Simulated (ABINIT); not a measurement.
## Completion of the band sum in GW: MgO (P6_3mc)

Wanted: gap and time of MgO (P6_3mc) with truncated and completed band sums.

Method: PBEsol and many-body steps on it, plane waves, in ABINIT 10.8.3.

### Step 1. The starting structure

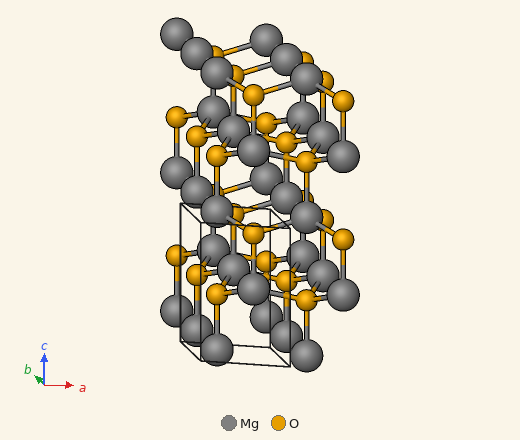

The starting structure, seen slightly off an axis (magnesium grey, oxygen orange). 2×3×2 cells are drawn. Some periodic images of atoms are drawn too.

The cell and positions are those that the Materials Project relaxed with its own functionals (PBE, PBE+U or r2SCAN), kept fixed. This is not the form that MgO usually takes at ambient conditions.

### Step 2. Empty states on the mesh, 3×3×2 mesh, 89 bands

This step: ABINIT 10.8.3; DFT, PBEsol, plane waves, norm-conserving pseudopotentials.

The sums over transitions need many empty states on a uniform mesh; this step solves for them.

Contents of run.abi:

```
acell 3*1.0 Angstrom
rprim 
  3.307786986490 0.000000000027 0.000000000000
  -1.653893493269 2.864627560595 0.000000000000
  0.000000000000 0.000000000000 4.982881670000
ntypat 2
znucl 12 8
natom 4
typat 1 1 2 2
xred 
  0.333333333333 0.666666666667 0.002159740000
  0.666666666667 0.333333333333 0.502159740000
  0.333333333333 0.666666666667 0.402440260000
  0.666666666667 0.333333333333 0.902440260000
pp_dirpath "pseudos"
pseudos "Mg.upf, O.upf"
ecut 38
ngkpt 3 3 2
nshiftk 1
shiftk 0 0 0
kptopt 1
chksymbreak 0
iscf -2
irdden 1
istwfk *1
nband 89
nbdbuf 8
tolwfr 1e-09
nstep 60
prtvol 0
indata_prefix "in"
outdata_prefix "out"
tmpdata_prefix "tmp"
```

Run with:

```
OMP_NUM_THREADS=1 mpirun -n 4 abinit run.abi > log
```

Numbers of over 12 decimals in the logs are rounded to 6 here.

The program printed:

```text
.Version 10.8.3 of ABINIT. v10.8.2 released Aug 2026.

 Symmetries : space group P6_3 m c (#186); Bravais hP (primitive hexag.)
[... echo of the input left out ...]
== DATASET  1 ==================================================================
-   mpi_nproc: 4, omp_nthreads: 1 (-1 if OMP is not activated)

--- !DatasetInfo
iteration_state: {dtset: 1, }
dimensions: {natom: 4, nkpt: 6, mband: 89, nsppol: 1, nspinor: 1, nspden: 1, mpw: 3588, }
cutoff_energies: {ecut:  38.0, pawecutdg:  -1.0, }
[...]
2.38301    2.38301    2.40675    2.44608    2.44608    2.45414    2.46406    2.46406
   2.47587    2.47587    2.52132    2.52132    2.57091    2.59533    2.61218    2.61227
   2.65232
 prteigrs : prtvol=0 or 1, do not print more k-points.

== END DATASET(S) ==============================================================
================================================================================

 -outvars: echo values of variables after computation  --------
            nband          89
             nkpt           6
          spgroup         186
 [... the other variables as echoed above ...]

 Calculation completed.
```

The job ended after 12 s (4 MPI ranks of Arm Neoverse V2, shared host; peak memory 0.29 GiB).

Numbers from this step:

```yaml
gap: 3.365 eV
k_of_the_valence_top: 0, 0, 0
k_of_the_conduction_bottom: 0, 0, 0
least_direct_gap: 3.365 eV
k_points_computed: 6
lowest_point_of_the_top_converged_band_above_the_valence_top: 64.8774 eV
```

On this mesh the gap is 3.365 eV.

The density comes from a self-consistent run that is not shown.

### Step 3. Screening, 3×3×2 mesh, 81 bands, screening to 152.4 eV

The RPA dielectric matrix is built and inverted for each q.

This step: RPA screening on PBEsol, plane waves, norm-conserving pseudopotentials.

run.abi, as its differences from that of step 2:

```diff
@@ -22,10 +22,11 @@
 chksymbreak 0
-iscf -2
-irdden 1
 istwfk *1
-nband 89
-nbdbuf 8
-tolwfr 1e-09
-nstep 60
-prtvol 0
+occopt 1
+irdwfk 1
+optdriver 3
+nband 81
+ecuteps 5.6
+inclvkb 2
+awtr 1
+symchi 1
 indata_prefix "in"
```

The program printed:

```text
.Version 10.8.3 of ABINIT. v10.8.2 released Aug 2026.

 Symmetries : space group P6_3 m c (#186); Bravais hP (primitive hexag.)
[... echo of the input left out ...]
== DATASET  1 ==================================================================
-   mpi_nproc: 4, omp_nthreads: 1 (-1 if OMP is not activated)

--- !DatasetInfo
iteration_state: {dtset: 1, }
dimensions: {natom: 4, nkpt: 6, mband: 81, nsppol: 1, nspinor: 1, nspden: 1, mpw: 3588, }
cutoff_energies: {ecut:  38.0, pawecutdg:  -1.0, }
electrons: {nelect:   3.20000000E+01, charge:   0.00000000E+00, occopt:   1.00000000E+00, tsmear:   1.00000000E-02, }

 SCREENING: Calculation of the susceptibility and dielectric matrices

 Based on a program developped by R.W. Godby, V. Olevano, G. Onida, and L. Reining.
 Incorporated in ABINIT by V. Olevano, G.-M. Rignanese, and M. Torrent.
.Using double precision arithmetic ; gwpc =  8

[... cell and pseudopotentials left out ...]
--------------------------------------------------------------------------------

 ==== K-mesh for the wavefunctions ====
 Number of points in the irreducible wedge :     6
[... list of points left out ...]
 Together with 12 symmetry operations and time-reversal symmetry
 yields    18 points in the full Brillouin Zone.

 ==== Q-mesh for the screening function ====
 Number of points in the irreducible wedge :     6
[... list of points left out ...]
 Together with 12 symmetry operations and time-reversal symmetry
 yields    18 points in the full Brillouin Zone.

 setmesh: FFT mesh size selected  =    24x   24x   40
          total number of points  =        23040

 vcoul_init : cutoff-mode = AUXILIARY_FUNCTION
 q-points for optical limit:   1
     1)      0.000010    0.000020    0.000030

- screening: taking advantage of time-reversal symmetry
- Maximum band index for partially occupied states nbvw = 16
- Remaining bands to be divided among processors   nbcw = 65
- Number of bands treated by each node ~16

 Number of electrons calculated from density =   32.0000; Expected =   32.0000
 average of density, n =  0.100431
 r_s =    1.3346
 omega_plasma =   30.5696 [eV]

 calculating chi0 at frequencies [eV] :
  1    0.000000E+00    0.000000E+00
  2    0.000000E+00    3.056956E+01

--------------------------------------------------------------------------------
  q-point number  1        q = ( 0.000000, 0.000000, 0.000000) [r.l.u.]
--------------------------------------------------------------------------------
[... chi0 elements left out ...]
 For q-point:  0.000010 0.000020 0.000030
  dielectric constant =   3.1508
  dielectric constant without local fields =   3.3959

  Average fulfillment of the sum rule on Im[epsilon] for q-point    1 :     45.98  [%]
[... wings left out ...]
  q-point number  2        q = ( 0.333333, 0.000000, 0.000000) [r.l.u.]
--------------------------------------------------------------------------------
[... chi0 elements left out ...]
  Average fulfillment of the sum rule on Im[epsilon] for q-point    2 :     51.57  [%]

 [... 4 further q-points ...]
```

The job ended after 8.8 s (4 MPI ranks; peak memory 0.59 GiB).

Numbers from this step:

```yaml
eps_infinity_with_local_fields_on_this_mesh_along_the_program_s_q_direction: 3.151
the_same_without_local_fields: 3.396
plasma_frequency: 30.57 eV
plane_waves_in_the_screening_matrix: 197
```

Local fields lower ε∞ by 7 %. On a Γ-centred mesh this coarse the value itself is usually too large, while a short band sum pulls it down.

### Step 4. 81 bands

The self-energy is evaluated for the states that the input lists, and the levels follow from it, in one-shot runs by the linearised quasiparticle equation.

This step: G0W0 on PBEsol, plane waves, norm-conserving pseudopotentials.

run.abi, as its differences from that of step 3:

```diff
@@ -25,8 +25,15 @@
 irdwfk 1
-optdriver 3
+optdriver 4
 nband 81
+gwcalctyp 0
+ecutsigx 38
+symsigma 1
+nkptgw 1
+kptgw 
+  0.0000000000 0.0000000000 0.0000000000
+bdgw 
+  14 18
 ecuteps 5.6
-inclvkb 2
-awtr 1
-symchi 1
+irdscr 1
+ppmodel 1
 indata_prefix "in"
```

The program printed:

```text
.Version 10.8.3 of ABINIT. v10.8.2 released Aug 2026.

 Symmetries : space group P6_3 m c (#186); Bravais hP (primitive hexag.)
[... echo of the input left out ...]
== DATASET  1 ==================================================================
-   mpi_nproc: 4, omp_nthreads: 1 (-1 if OMP is not activated)

--- !DatasetInfo
iteration_state: {dtset: 1, }
dimensions: {natom: 4, nkpt: 6, mband: 81, nsppol: 1, nspinor: 1, nspden: 1, mpw: 3588, }
cutoff_energies: {ecut:  38.0, pawecutdg:  -1.0, }
electrons: {nelect:   3.20000000E+01, charge:   0.00000000E+00, occopt:   1.00000000E+00, tsmear:   1.00000000E-02, }

 SIGMA: Calculation of the GW corrections

 Based on a program developped by R.W. Godby, V. Olevano, G. Onida, and L. Reining.
 Incorporated in ABINIT by V. Olevano, G.-M. Rignanese, and M. Torrent.
.Using double precision arithmetic ; gwpc =  8

[... cell and pseudopotentials left out ...]
--------------------------------------------------------------------------------

 ==== K-mesh for the wavefunctions ====
 Number of points in the irreducible wedge :     6
[... list of points left out ...]
 Together with 12 symmetry operations and time-reversal symmetry
 yields    18 points in the full Brillouin Zone.

 ==== Q-mesh for screening function ====
 Number of points in the irreducible wedge :     6
[... list of points left out ...]
 Together with 12 symmetry operations and time-reversal symmetry
 yields    18 points in the full Brillouin Zone.

 vcoul_init : cutoff-mode = AUXILIARY_FUNCTION
 q-points for optical limit:   1
     1)      0.000010    0.000020    0.000030
 setmesh: FFT mesh size selected  =    32x   32x   54
          total number of points  =        55296

 Number of electrons calculated from density =   32.0000; Expected =   32.0000
 average of density, n =  0.100431
 r_s =    1.3346
 omega_plasma =   30.5696 [eV]

 === KS Band Gaps ===
  >>>> For spin  1
   Minimum direct gap =   3.3649 [eV], located at k-point      :   0.0000  0.0000  0.0000
   Fundamental gap    =   3.3649 [eV], Top of valence bands at :   0.0000  0.0000  0.0000
                                       Bottom of conduction at :   0.0000  0.0000  0.0000
 SIGMA fundamental parameters:
 PLASMON POLE MODEL  1
 number of plane-waves for SigmaX                 3549
 number of plane-waves for SigmaC and W            197
 number of plane-waves for wavefunctions          3549
 number of bands                                    81
 number of independent spin polarizations            1
 number of spinorial components                      1
 number of k-points in IBZ                           6
 number of q-points in IBZ                           6
 number of symmetry operations                      12
 number of k-points in BZ                           18
 number of q-points in BZ                           18
 number of frequencies for dSigma/dE                 9
 frequency step for dSigma/dE [eV]                0.25
 number of omega for Sigma on real axis              0
 max omega for Sigma on real axis  [eV]           0.00
 zcut for avoiding poles [eV]                     0.10

 EPSILON^-1 parameters (SCR file):
 dimension of the eps^-1 matrix on file            197
 dimension of the eps^-1 matrix used               197
 number of plane-waves for wavefunctions          3549
 number of bands                                    81
 number of q-points in IBZ                           6
 number of frequencies                               2
 number of real frequencies                          1
 number of imag frequencies                          1

 matrix elements of self-energy operator (all in [eV])

 Perturbative Calculation

--- !SelfEnergy_ee
iteration_state: {dtset: 1, }
kpoint     : [   0.000,    0.000,    0.000, ]
spin       : 1
KS_gap     :    3.365
QP_gap     :    5.343
Delta_QP_KS:    1.978
data: !SigmaeeData |
     Band     E0 <VxcDFT>   SigX SigC(E0)      Z dSigC/dE  Sig(E)    E-E0       E
       14   1.814 -19.089 -24.713   4.357   0.789  -0.268 -20.089  -0.999   0.815
       15   1.814 -19.089 -24.713   4.357   0.789  -0.268 -20.089  -0.999   0.815
       16   2.259 -19.448 -24.889   4.290   0.791  -0.265 -20.358  -0.910   1.349
       17   5.624 -10.879  -6.575  -3.051   0.853  -0.173  -9.811   1.068   6.692
       18  10.677 -10.754  -5.463  -3.637   0.855  -0.170  -9.340   1.414  12.091

== END DATASET(S) ==============================================================
================================================================================

 -outvars: echo values of variables after computation  --------
           etotal      0.0000000000E+00
            nband          81
             nkpt           6
          spgroup         186
 [... the other variables as echoed above ...]

 Calculation completed.
```

Run time: 3 s. Hardware: 4 MPI ranks; peak memory 0.14 GiB.

This step gave:

```
G0W0 gap on the points computed              : 5.343 eV
starting gap on the mesh                     : 3.365 eV
k of the valence top                         : 0, 0, 0
k of the conduction bottom                   : 0, 0, 0
Z at the valence top                         : 0.791
Z at the conduction bottom                   : 0.853
least direct G0W0 gap on the computed points : 5.343 eV
```

The gap on the mesh goes from 3.36 eV to 5.34 eV, a correction of +1.98 eV.

### Step 5. Screening, 3×3×2 mesh, 24 bands, screening to 152.4 eV

This step: RPA screening on PBEsol, plane waves, norm-conserving pseudopotentials.

run.abi, as its differences from that of step 4:

```diff
@@ -25,15 +25,8 @@
 irdwfk 1
-optdriver 4
-nband 81
-gwcalctyp 0
-ecutsigx 38
-symsigma 1
-nkptgw 1
-kptgw 
-  0.0000000000 0.0000000000 0.0000000000
-bdgw 
-  14 18
+optdriver 3
+nband 24
 ecuteps 5.6
-irdscr 1
-ppmodel 1
+inclvkb 2
+awtr 1
+symchi 1
 indata_prefix "in"
```

The program printed:

```text
.Version 10.8.3 of ABINIT. v10.8.2 released Aug 2026.

 Symmetries : space group P6_3 m c (#186); Bravais hP (primitive hexag.)
[... echo of the input left out ...]
== DATASET  1 ==================================================================
-   mpi_nproc: 4, omp_nthreads: 1 (-1 if OMP is not activated)

--- !DatasetInfo
iteration_state: {dtset: 1, }
dimensions: {natom: 4, nkpt: 6, mband: 24, nsppol: 1, nspinor: 1, nspden: 1, mpw: 3588, }
cutoff_energies: {ecut:  38.0, pawecutdg:  -1.0, }
electrons: {nelect:   3.20000000E+01, charge:   0.00000000E+00, occopt:   1.00000000E+00, tsmear:   1.00000000E-02, }

 SCREENING: Calculation of the susceptibility and dielectric matrices

 Based on a program developped by R.W. Godby, V. Olevano, G. Onida, and L. Reining.
 Incorporated in ABINIT by V. Olevano, G.-M. Rignanese, and M. Torrent.
.Using double precision arithmetic ; gwpc =  8

[... cell and pseudopotentials left out ...]
--------------------------------------------------------------------------------

 ==== K-mesh for the wavefunctions ====
 Number of points in the irreducible wedge :     6
[... list of points left out ...]
 Together with 12 symmetry operations and time-reversal symmetry
 yields    18 points in the full Brillouin Zone.

 ==== Q-mesh for the screening function ====
 Number of points in the irreducible wedge :     6
[... list of points left out ...]
 Together with 12 symmetry operations and time-reversal symmetry
 yields    18 points in the full Brillouin Zone.

 setmesh: FFT mesh size selected  =    24x   24x   40
          total number of points  =        23040

 vcoul_init : cutoff-mode = AUXILIARY_FUNCTION
 q-points for optical limit:   1
     1)      0.000010    0.000020    0.000030

- screening: taking advantage of time-reversal symmetry
- Maximum band index for partially occupied states nbvw = 16
- Remaining bands to be divided among processors   nbcw = 8
- Number of bands treated by each node ~2

 Number of electrons calculated from density =   32.0000; Expected =   32.0000
 average of density, n =  0.100431
 r_s =    1.3346
 omega_plasma =   30.5696 [eV]

 calculating chi0 at frequencies [eV] :
  1    0.000000E+00    0.000000E+00
  2    0.000000E+00    3.056956E+01

--------------------------------------------------------------------------------
  q-point number  1        q = ( 0.000000, 0.000000, 0.000000) [r.l.u.]
--------------------------------------------------------------------------------
[... chi0 elements left out ...]
 For q-point:  0.000010 0.000020 0.000030
  dielectric constant =   3.0113
  dielectric constant without local fields =   3.1625

  Average fulfillment of the sum rule on Im[epsilon] for q-point    1 :      9.21  [%]
[... wings left out ...]
  q-point number  2        q = ( 0.333333, 0.000000, 0.000000) [r.l.u.]
--------------------------------------------------------------------------------
[... chi0 elements left out ...]
  Average fulfillment of the sum rule on Im[epsilon] for q-point    2 :     13.91  [%]

 [... 4 further q-points ...]
```

Elapsed: 2.6 s, on 4 MPI ranks; peak memory 0.13 GiB.

Numbers from this step:

* ε∞ with local fields, on this mesh, along the program's q direction: 3.011
* the same without local fields: 3.163
* plasma frequency: 30.57 eV
* plane waves in the screening matrix: 197

### Step 6. 24 bands

This step: G0W0 on PBEsol, plane waves, norm-conserving pseudopotentials.

run.abi, as its differences from that of step 5:

```diff
@@ -25,8 +25,15 @@
 irdwfk 1
-optdriver 3
+optdriver 4
 nband 24
+gwcalctyp 0
+ecutsigx 38
+symsigma 1
+nkptgw 1
+kptgw 
+  0.0000000000 0.0000000000 0.0000000000
+bdgw 
+  14 18
 ecuteps 5.6
-inclvkb 2
-awtr 1
-symchi 1
+irdscr 1
+ppmodel 1
 indata_prefix "in"
```

The program printed:

```text
.Version 10.8.3 of ABINIT. v10.8.2 released Aug 2026.

 Symmetries : space group P6_3 m c (#186); Bravais hP (primitive hexag.)
[... echo of the input left out ...]
== DATASET  1 ==================================================================
-   mpi_nproc: 4, omp_nthreads: 1 (-1 if OMP is not activated)

--- !DatasetInfo
iteration_state: {dtset: 1, }
dimensions: {natom: 4, nkpt: 6, mband: 24, nsppol: 1, nspinor: 1, nspden: 1, mpw: 3588, }
cutoff_energies: {ecut:  38.0, pawecutdg:  -1.0, }
electrons: {nelect:   3.20000000E+01, charge:   0.00000000E+00, occopt:   1.00000000E+00, tsmear:   1.00000000E-02, }

 SIGMA: Calculation of the GW corrections

 Based on a program developped by R.W. Godby, V. Olevano, G. Onida, and L. Reining.
 Incorporated in ABINIT by V. Olevano, G.-M. Rignanese, and M. Torrent.
.Using double precision arithmetic ; gwpc =  8

[... cell and pseudopotentials left out ...]
--------------------------------------------------------------------------------

 ==== K-mesh for the wavefunctions ====
 Number of points in the irreducible wedge :     6
[... list of points left out ...]
 Together with 12 symmetry operations and time-reversal symmetry
 yields    18 points in the full Brillouin Zone.

 ==== Q-mesh for screening function ====
 Number of points in the irreducible wedge :     6
[... list of points left out ...]
 Together with 12 symmetry operations and time-reversal symmetry
 yields    18 points in the full Brillouin Zone.

 vcoul_init : cutoff-mode = AUXILIARY_FUNCTION
 q-points for optical limit:   1
     1)      0.000010    0.000020    0.000030
 setmesh: FFT mesh size selected  =    32x   32x   54
          total number of points  =        55296

 Number of electrons calculated from density =   32.0000; Expected =   32.0000
[...]
number of q-points in IBZ                           6
 number of symmetry operations                      12
 number of k-points in BZ                           18
 number of q-points in BZ                           18
 number of frequencies for dSigma/dE                 9
 frequency step for dSigma/dE [eV]                0.25
 number of omega for Sigma on real axis              0
 max omega for Sigma on real axis  [eV]           0.00
 zcut for avoiding poles [eV]                     0.10

 EPSILON^-1 parameters (SCR file):
 dimension of the eps^-1 matrix on file            197
 dimension of the eps^-1 matrix used               197
 number of plane-waves for wavefunctions          3549
 number of bands                                    24
 number of q-points in IBZ                           6
 number of frequencies                               2
 number of real frequencies                          1
 number of imag frequencies                          1

 matrix elements of self-energy operator (all in [eV])

 Perturbative Calculation

--- !SelfEnergy_ee
iteration_state: {dtset: 1, }
kpoint     : [   0.000,    0.000,    0.000, ]
spin       : 1
KS_gap     :    3.365
QP_gap     :    5.701
Delta_QP_KS:    2.336
data: !SigmaeeData |
     Band     E0 <VxcDFT>   SigX SigC(E0)      Z dSigC/dE  Sig(E)    E-E0       E
       14   1.814 -19.089 -24.713   4.883   0.772  -0.296 -19.661  -0.572   1.242
       15   1.814 -19.089 -24.713   4.883   0.772  -0.296 -19.661  -0.572   1.242
       16   2.259 -19.448 -24.889   4.817   0.773  -0.294 -19.930  -0.482   1.777
       17   5.624 -10.879  -6.575  -2.120   0.849  -0.178  -9.024   1.854   7.478
       18  10.677 -10.754  -5.463  -2.383   0.854  -0.172  -8.272   2.482  13.159

== END DATASET(S) ==============================================================
================================================================================

 -outvars: echo values of variables after computation  --------
           etotal      0.0000000000E+00
            nband          24
             nkpt           6
          spgroup         186
 [... the other variables as echoed above ...]

 Calculation completed.
```

Wall time 2.2 s (4 MPI ranks); peak memory 0.12 GiB; 8.3 s of CPU time.

Numbers from this step:

```
G0W0 gap on the points computed              : 5.701 eV
starting gap on the mesh                     : 3.365 eV
k of the valence top                         : 0, 0, 0
k of the conduction bottom                   : 0, 0, 0
Z at the valence top                         : 0.773
Z at the conduction bottom                   : 0.849
least direct G0W0 gap on the computed points : 5.701 eV
```

Against G0W0 in ABINIT (3×3×2 mesh, 81 bands, screening to 152.4 eV, Godby-Needs plasmon pole), the gap moves by +0.358 eV.

(Continued in part 2 of 2.)

[Paths, hosts, dates, memory and timing lines, banners, echoed tables and standing remarks are left out of the program output.]

[Logs are printed without paths, hosts, clocks, repeated set-up lines and the standing remarks that a program may print on its own settings, such as how far it seeks lower states.]

[Runs of the session that timed out or met a known fault of the program may be left out.]

[Hosts, paths, dates, database ids (printed as entryN), source tags and the programs' standing remarks are cut or masked in the printed files.]

[G0W0 gaps are taken among the corrected bands and points alone; a level outside them can change the order at an edge.]

[Where the unnamed code stands beside ABINIT at settings called matched, ABINIT's density can come from a denser mesh and the files from another edition; pairs whose starting gaps differed by over 0.03 eV were left out, so agreement reads better than it is.]
